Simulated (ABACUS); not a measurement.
## Elastic calculation, with input and output: Th (part 1 of 2)

The run: elastic calculation of Th (1 atom in the cell). Method and program: Kohn-Sham DFT of a periodic cell, revPBE, unnamed-code NC PBE, unnamed-code NC actinides, no spin polarisation (ABACUS 3.10.1).

The structure derives from an entry of the Crystallography Open Database.

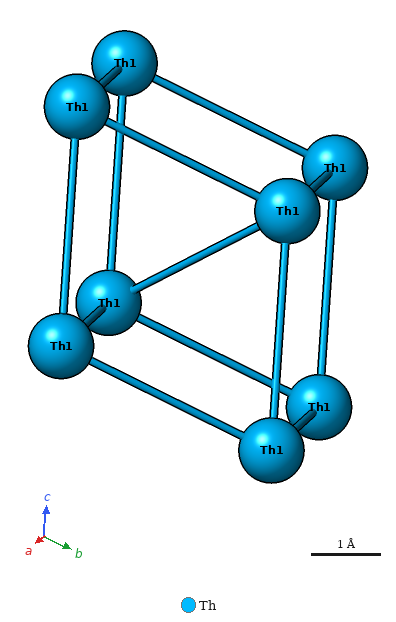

Figure 1. The structure as given in the input (ball-and-stick view of the cell of the calculation, seen slightly off an axis; atoms are numbered from 1 in the order of the input).

**The input**
```
INPUT_PARAMETERS
suffix              Th
calculation         scf
basis_type          lcao
pseudo_dir          ./
orbital_dir         ./
symmetry            1
dft_functional      revpbe
ecutwfc             100
pseudo_rcut         7
nspin               1
nbands              26
ks_solver           genelpa
smearing_method     gauss
smearing_sigma      0.002
scf_thr             1e-09
scf_nmax            100
mixing_type         broyden
mixing_beta         0.7
cal_force           1
cal_stress          1
out_mul             1
```

**File STRU**
```
ATOMIC_SPECIES
Th 232.0377 Th.upf

NUMERICAL_ORBITAL
Th_confined-atom_8au_4s3p4d3f.orb

LATTICE_CONSTANT
1.8897261246

LATTICE_VECTORS
-2.0652750000 2.0550000000 2.0550000000
2.0652750000 -2.0550000000 2.0550000000
2.0652750000 2.0550000000 -2.0550000000

ATOMIC_POSITIONS
Direct

Th
0.0
1
0.0000000000 0.0000000000 0.0000000000 1 1 1
```

**File KPT**
```
K_POINTS
0
Gamma
9 9 9 0 0 0
```

Run as:
```bash
OMP_NUM_THREADS=1 mpirun -np 4 abacus > log
```

**Output**
```
ABACUS v3.10.1

               Atomic-orbital Based Ab-initio Computation at UStc

 ------------------------------------------------------------------------------------

 READING GENERAL INFORMATION
                           global_out_dir = OUT.Th/
                           global_in_card = INPUT
                               pseudo_dir = ./
                              orbital_dir = ./
                                    DSIZE = 4
                                    GSIZE = 1

 READING UNITCELL INFORMATION
                                    ntype = 1
                  lattice constant (Bohr) = 1.88973
              lattice constant (Angstrom) = 1

 READING ATOM TYPE 1
                               atom label = Th
                      L=0, number of zeta = 4
                      L=1, number of zeta = 3
                      L=2, number of zeta = 4
                      L=3, number of zeta = 3
             number of atom for this type = 1

                        TOTAL ATOM NUMBER = 1
DIRECT COORDINATES
    atom                   x                   y                   z     mag                  vx                  vy                  vz
taud_Th1            0.0000000000        0.0000000000        0.0000000000  0.0000        0.0000000000        0.0000000000        0.0000000000

                          Volume (Bohr^3) = 235.428
                             Volume (A^3) = 34.8868

 Lattice vectors: (Cartesian coordinate: in unit of a_0)
             -2.06528              +2.055              +2.055
             +2.06528              -2.055              +2.055
             +2.06528              +2.055              -2.055
 Reciprocal vectors: (Cartesian coordinate: in unit of 2 pi/a_0)
                   +0           +0.243309           +0.243309
            +0.242099                  +0           +0.243309
            +0.242099           +0.243309                  +0
 The esolver type has been set to : ksdft_lcao

                PAO radial cut off (Bohr) = 7

 Read in pseudopotential file is Th.upf
                     pseudopotential type = NC
          exchange-correlation functional = PBE
                 nonlocal core correction = 1
                        valence electrons = 22
                                     lmax = 3
                           number of zeta = 6
                     number of projectors = 8
                           L of projector = 0
                           L of projector = 0
                           L of projector = 1
                           L of projector = 1
                           L of projector = 2
                           L of projector = 2
                           L of projector = 3
                           L of projector = 3
 XC functional updated to : revpbe
          exchange-correlation functional = REVPBE
     initial pseudo atomic orbital number = 22

 SETUP THE ELECTRONS NUMBER
            electron number of element Th = 22
      total electron number of element Th = 22
            AUTOSET number of electrons:  = 22
                           occupied bands = 11
                                   NLOCAL = 54
                                   NBANDS = 26
                                   NBANDS = 26
                                   NLOCAL = 54

%%%%%%%%%%%%%%%%%%%%%%%%%%%%%%%%%%%%%%%%%%%%%%%%%%%%%%%%%%%%%%%%%%%%%%%%%%%%%%%%%%%%%%%%%%%%%%%%%%%%%%%%%%
 Warning: the number of valence electrons in pseudopotential > 4 for Th: [Rn] 6d2 7s2
 Pseudopotentials with additional electrons can yield (more) accurate outcomes, but may be less efficient.
 If you're confident that your chosen pseudopotential is appropriate, you can safely ignore this warning.
%%%%%%%%%%%%%%%%%%%%%%%%%%%%%%%%%%%%%%%%%%%%%%%%%%%%%%%%%%%%%%%%%%%%%%%%%%%%%%%%%%%%%%%%%%%%%%%%%%%%%%%%%%

 SETUP THE PLANE WAVE BASIS
 energy cutoff for charge/potential (unit:Ry) = 400
            fft grid for charge/potential = [ 45, 45, 45 ]
                        fft grid division = [ 3, 3, 3 ]
        big fft grid for charge/potential = [ 15, 15, 15 ]
                                     nbxx = 900
                                     nrxx = 24300

 SETUP PLANE WAVES FOR CHARGE/POTENTIAL
                    number of plane waves = 31805
                         number of sticks = 1367

 PARALLEL PW FOR CHARGE/POTENTIAL
     PROC   COLUMNS(POT)             PW
        1            342           7952
        2            341           7951
        3            342           7951
        4            342           7951
 --------------- sum -------------------
        4           1367          31805
                            number of |g| = 1826
                                  max |g| = 36.1785
                                  min |g| = 0.117811

----------- Double Check Mixing Parameters Begin ------------
mixing_type: broyden
mixing_beta: 0.7
mixing_gg0: 1
mixing_gg0_min: 0.1
mixing_ndim: 8
----------- Double Check Mixing Parameters End ------------

 LATTICE VECTORS: (CARTESIAN COORDINATE: IN UNIT OF A0)
             -2.06528              +2.055              +2.055
             +2.06528              -2.055              +2.055
             +2.06528              +2.055              -2.055
                       right hand lattice = 1
                                   NORM_A = 3.56531
                                   NORM_B = 3.56531
                                   NORM_C = 3.56531
                           ALPHA (DEGREE) = 109.202
                           BETA  (DEGREE) = 109.606
                           GAMMA (DEGREE) = 109.606

 The lattice vectors have been changed (STRU_SIMPLE.cif)

(for optimal symmetric configuration:)
                             BRAVAIS TYPE = 6
                     BRAVAIS LATTICE NAME = 06. Tetrogonal I (body-centered)
                                    ibrav = 6
                                    IBRAV = 6
                                  BRAVAIS = BODY CENTERED TETROGONAL CELL
                       LATTICE CONSTANT A = 4.11
                                C/A RATIO = 1.005
Original cell was already a primitive cell.
                        ROTATION MATRICES = 16
              PURE POINT GROUP OPERATIONS = 16
                   SPACE GROUP OPERATIONS = 16
                              POINT GROUP = D_4h
               POINT GROUP IN SPACE GROUP = D_4h

 SETUP K-POINTS
                                    nspin = 1
                   Input type of k points = Monkhorst-Pack(Gamma)
                                   nkstot = 729
                       right hand lattice = 1
(for reciprocal lattice: )
                             BRAVAIS TYPE = 6
                     BRAVAIS LATTICE NAME = 06. Tetrogonal I (body-centered)
                                    ibrav = 6
                       right hand lattice = 1
(for k-lattice: )
                             BRAVAIS TYPE = 6
                     BRAVAIS LATTICE NAME = 06. Tetrogonal I (body-centered)
                                    ibrav = 6
                       right hand lattice = 1
                        ROTATION MATRICES = 16
                               nkstot_ibz = 75
K-POINTS REDUCTION ACCORDING TO SYMMETRY
     IBZ    DIRECT_X    DIRECT_Y    DIRECT_Z  WEIGHT  ibz2bz
       1  0.00000000  0.00000000  0.00000000  0.0014       0
       2  0.00000000 -0.11111111  0.11111111  0.0055       1
       3  0.00000000 -0.22222222  0.22222222  0.0055       2
       4  0.00000000 -0.33333333  0.33333333  0.0055       3
       5  0.00000000 -0.44444444  0.44444444  0.0055       4
       6 -0.11111111  0.11111111  0.00000000  0.0110       9
       7  0.11111111 -0.22222222  0.11111111  0.0219      10
       8 -0.11111111 -0.22222222  0.33333333  0.0219      11
       9 -0.11111111 -0.33333333  0.44444444  0.0219      12
      10  0.11111111  0.44444444  0.44444444  0.0110      13
      11 -0.22222222  0.22222222  0.00000000  0.0110      18
      12 -0.22222222 -0.11111111  0.33333333  0.0219      19
      13 -0.22222222 -0.22222222  0.44444444  0.0219      20
      14  0.22222222  0.44444444  0.33333333  0.0219      21
      15 -0.22222222  0.11111111  0.11111111  0.0110      26
      16 -0.33333333  0.33333333  0.00000000  0.0110      27
      17  0.33333333 -0.44444444  0.11111111  0.0219      28
      18  0.33333333  0.44444444  0.22222222  0.0219      29
      19  0.33333333  0.33333333  0.33333333  0.0110      30
      20 -0.33333333  0.11111111  0.22222222  0.0219      34
      21 -0.44444444  0.44444444  0.00000000  0.0110      36
      22  0.44444444  0.44444444  0.11111111  0.0219      37
      23  0.44444444  0.33333333  0.22222222  0.0219      38
      24 -0.44444444  0.33333333  0.11111111  0.0219      42
      25  0.44444444 -0.22222222 -0.22222222  0.0110      43
      26 -0.11111111 -0.11111111  0.33333333  0.0110      91
      27 -0.11111111 -0.22222222  0.44444444  0.0110      92
      28  0.11111111  0.44444444  0.33333333  0.0110      93
      29 -0.11111111  0.11111111  0.11111111  0.0027      98
      30 -0.22222222 -0.11111111  0.44444444  0.0219     100
[... 45 further k points ...]

                               nkstot now = 75
[... K-POINTS DIRECT COORDINATES: 75 rows ...]

           k-point number in this process = 75
       minimum distributed K point number = 75
[... stars of the k points ...]

[... K-POINTS CARTESIAN COORDINATES: 75 rows ...]

[... K-POINTS DIRECT COORDINATES: 75 rows ...]

 SETUP PLANE WAVES FOR WAVE FUNCTIONS
     energy cutoff for wavefunc (unit:Ry) = 100
              fft grid for wave functions = [ 45, 45, 45 ]
                    number of plane waves = 5545
                         number of sticks = 419

 PARALLEL PW FOR WAVE FUNCTIONS
     PROC   COLUMNS(POT)             PW
        1            105           1387
        2            104           1386
        3            104           1386
        4            106           1386
 --------------- sum -------------------
        4            419           5545

 SET NONLOCAL PSEUDOPOTENTIAL PROJECTORS
 max number of nonlocal projetors among all species is 8

 -------------------------------------------
 SELF-CONSISTENT
 -------------------------------------------

 SETUP SEARCHING RADIUS FOR PROGRAM TO SEARCH ADJACENT ATOMS
                  longest orb rcut (Bohr) = 8
   longest nonlocal projector rcut (Bohr) = 2.18
                     search radius (Bohr) = 20.4
              searching radius is (Bohr)) = 20.4
         searching radius unit is (Bohr)) = 1.89
                         PeriodicBoundary = 1
                        Radius(unit:lat0) = 10.8
                                   glayer = [ 5, 5, 5 ]
                             glayer_minus = [ 4, 4, 4 ]

Find the coordinate range of the input atom(unit:lat0).
                                  min_tau = [ -24.8, -24.7, -24.7 ]
                                  max_tau = [ 24.8, 24.7, 24.7 ]
                                BoxNumber = [ 9, 9, 9 ]

 SETUP EXTENDED REAL SPACE GRID FOR GRID INTEGRATION
                          real space grid = [ 45, 45, 45 ]
                 big cell numbers in grid = [ 15, 15, 15 ]
             meshcell numbers in big cell = [ 3, 3, 3 ]
                        extended fft grid = [ 22, 22, 22 ]
                dimension of extened grid = [ 60, 60, 60 ]
                            UnitCellTotal = 125
              Atom number in sub-FFT-grid = 1
    Local orbitals number in sub-FFT-grid = 54
                                ParaV.nnr = 47385
                                 init_chg = atomic

 LCAO ALGORITHM --------------- ION=   1  ELEC=   1--------------------------------

 Density error is 0.028218323761
----------------------------------------------------------
     Energy           Rydberg                 eV
----------------------------------------------------------
 E_KohnSham     -346.9446047921      -4720.4235155313
 E_Harris       -349.6456591512      -4757.1732454220
 E_Fermi        1.2909311819         17.5640198003
----------------------------------------------------------

 LCAO ALGORITHM --------------- ION=   1  ELEC=   2--------------------------------

 Density error is 0.00556172082491
----------------------------------------------------------
     Energy           Rydberg                 eV
----------------------------------------------------------
 E_KohnSham     -346.9520977157      -4720.5254619867
 E_Harris       -346.7429144710      -4717.6793779321
 E_Fermi        1.2721662912         17.3087103632
----------------------------------------------------------

 LCAO ALGORITHM --------------- ION=   1  ELEC=   3--------------------------------

 Density error is 0.00205509158323
----------------------------------------------------------
     Energy           Rydberg                 eV
----------------------------------------------------------
 E_KohnSham     -346.9521598767      -4720.5263077296
 E_Harris       -346.9756123775      -4720.8453953729
 E_Fermi        1.2733065306         17.3242241172
----------------------------------------------------------

 LCAO ALGORITHM --------------- ION=   1  ELEC=   4--------------------------------

 Density error is 0.00018138177171
----------------------------------------------------------
     Energy           Rydberg                 eV
```

The revPBE elastic-constant run behind this needed 9.6 s of wall time on 4 MPI ranks of Intel Xeon 6975P-C (Granite Rapids). The host was shared with other jobs, which can slow a run.
